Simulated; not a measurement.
Single-point calculation, with input and output: CH5BClFSn

- system: CH5BClFSn, multiplicity 7, SMILES [CH3][SnH]([F])[BH]Cl
- method: UKS wPBEh/x2c-TZVPPall

Some settings of this run were made unusual or wrong on purpose. The geometry comes from this level: PBE0-D4/def2-TZVP. Figures and captions count atoms from 1; the log counts them from 0 in places.

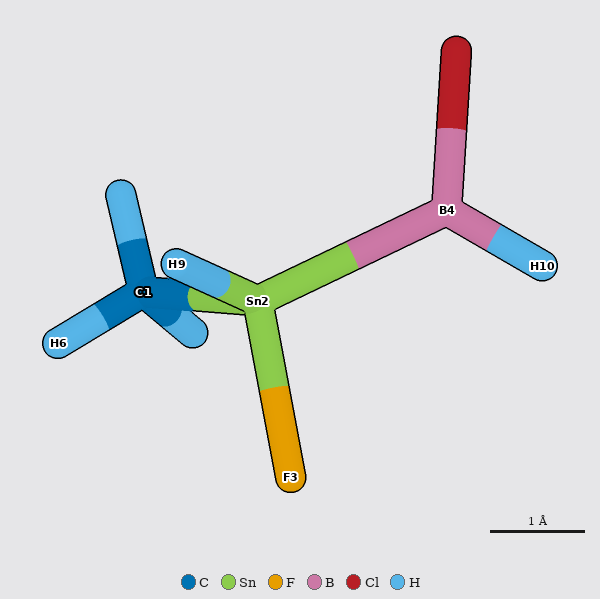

The structure as given in the input (stick view, seen at a tilt; atoms are numbered from 1 in the order of the input). Sticks mark near contacts. Bond lengths as drawn: B–Cl 1.74 Å, B–H 1.19 Å, B–Sn 2.25 Å, C–H 1.09 Å, C–Sn 2.13 Å, F–Sn 1.94 Å and H–Sn 1.71 Å.

### The input
```yaml
crystal:
  periodic: [false, false, false]
  atoms:
    - {symbol: C, position_ang: [-1.198986, -1.225385, -0.033046]}
    - {symbol: Sn, position_ang: [0.408568, -0.000500, 0.644664]}
    - {symbol: F, position_ang: [1.905427, -1.229268, 0.746662]}
    - {symbol: B, position_ang: [1.076072, 1.636227, -0.755209]}
    - {symbol: Cl, position_ang: [-0.041585, 2.891585, -1.191471]}
    - {symbol: H, position_ang: [-1.383839, -2.009754, 0.700305]}
    - {symbol: H, position_ang: [-0.934050, -1.678956, -0.987612]}
    - {symbol: H, position_ang: [-2.102164, -0.626629, -0.157002]}
    - {symbol: H, position_ang: [0.186897, 0.498158, 2.267265]}
    - {symbol: H, position_ang: [2.166658, 1.693421, -1.231655]}
basis:
  gaussian: {orbitals: x2c-TZVPPall, nuclear_model: gaussian}
magnetization: {spin_polarized: true, initial_magnetization: 6}
hamiltonian: {xc: {name: wPBEh}}
accuracy: high
output: {forces: true}
```

Run on 4 threads of Arm Neoverse V1, 23 GiB of memory available, shared host.

Launched with:
```bash
dft run in.yaml --threads 4 --pin off --events-out ev --progress --plain --max-ram 10444MiB
```

### What the program printed
```
Functional definition: wPBEh
  name "wPBEh"
  cite "Heyd, Scuseria & Ernzerhof, J. Chem. Phys. 118, 8207 (2003) doi:10.1063/1.1564060"
  cite "Krukau, Vydrov, Izmaylov & Scuseria, J. Chem. Phys. 125, 224106 (2006) doi:10.1063/1.2404663"
  cite "Heyd & Scuseria, J. Chem. Phys. 120, 7274 (2004) doi:10.1063/1.1668634"
  cite "Ernzerhof & Perdew, J. Chem. Phys. 109, 3313 (1998) doi:10.1063/1.476928"
  cite "Perdew, Burke & Ernzerhof, Phys. Rev. Lett. 77, 3865 (1996) doi:10.1103/PhysRevLett.77.3865"
  parent pbe
  parameter a = 0.25
  parameter omega = 0.11/bohr
  exchange = wpbe_x - a*pbe_x_sr(omega) + a*exact_x_sr(omega)
  correlation = pbe_c
4610 factors; integrals over basis functions are off by at most 7.8e-8 eV
127 factors; integrals over basis functions are off by at most 2.1e-9 eV
mean field evaluation 1: about -185093.0642 eV, gradient 5.8e1 eV
mean field evaluation 2: about -184578.8767 eV, gradient 2.8e2 eV
mean field evaluation 4: about -185071.8845 eV, gradient 9.1e1 eV
mean field evaluation 8: about -185115.1378 eV, gradient 3.6e0 eV
mean field evaluation 16: about -185115.3327 eV, gradient 6.7e-7 eV
mean field evaluation 32: about -185114.7011 eV, gradient 6.5e0 eV
mean field -185115.33273358 eV, -6802.8630022800 hartree, gradient 1.8e-8 eV, S^2 12.012308; 6 other end points of the search recorded, 0 dependent functions left out
the calculation of the forces begins
reference -185115.33273873 eV, -6802.8630024692 hartree; 49, 43 occupied and 216, 222 virtual orbitals, 4610 factors
Total energy: -185115.33273873 eV, -6802.8630024692 hartree
Relativity: scalar
Atom 0 at    -1.198986    -1.225385    -0.033046 Å, force    -5.081792    -3.843594    -2.467032 eV/Å
Atom 1 at     0.408568    -0.000500     0.644664 Å, force     0.334180     2.677691    -1.626037 eV/Å
Atom 2 at     1.905427    -1.229268     0.746662 Å, force     2.796946    -2.388902     0.077506 eV/Å
Atom 3 at     1.076072     1.636227    -0.755209 Å, force     0.435347    -0.002907    -0.178241 eV/Å
Atom 4 at    -0.041585     2.891585    -1.191471 Å, force    -0.591666     0.908124    -0.357760 eV/Å
Atom 5 at    -1.383839    -2.009754     0.700305 Å, force     0.579127     0.165907     0.451578 eV/Å
Atom 6 at    -0.934050    -1.678956    -0.987612 Å, force     0.652275     0.083898    -0.205506 eV/Å
Atom 7 at    -2.102164    -0.626629    -0.157002 Å, force     0.361727     0.550405     0.200397 eV/Å
Atom 8 at     0.186897     0.498158     2.267265 Å, force    -0.132840     1.676027     4.470064 eV/Å
Atom 9 at     2.166658     1.693421    -1.231655 Å, force     0.646696     0.173350    -0.364968 eV/Å
Dipole moment:    -0.648815     0.093052    -0.253155 e Å
```

### What the run reported

| quantity | value |
| --- | --- |
| outcome | converged |
| total energy | −185115.3327 eV |
| ⟨S²⟩ | 12.012 |
| SCF solution under orbital rotations | stable |
| largest force (length of the vector) | 6.833 eV/Å |
| dipole moment | 3.37 D |
| wall time | 61 s (CPU time 3.9 min) |
| peak memory | 2.7 GiB |

### Diagnosis

The input was spoiled on purpose: spin. The run converged all the same; its numbers are those of the faulty input and shouldn't be used.
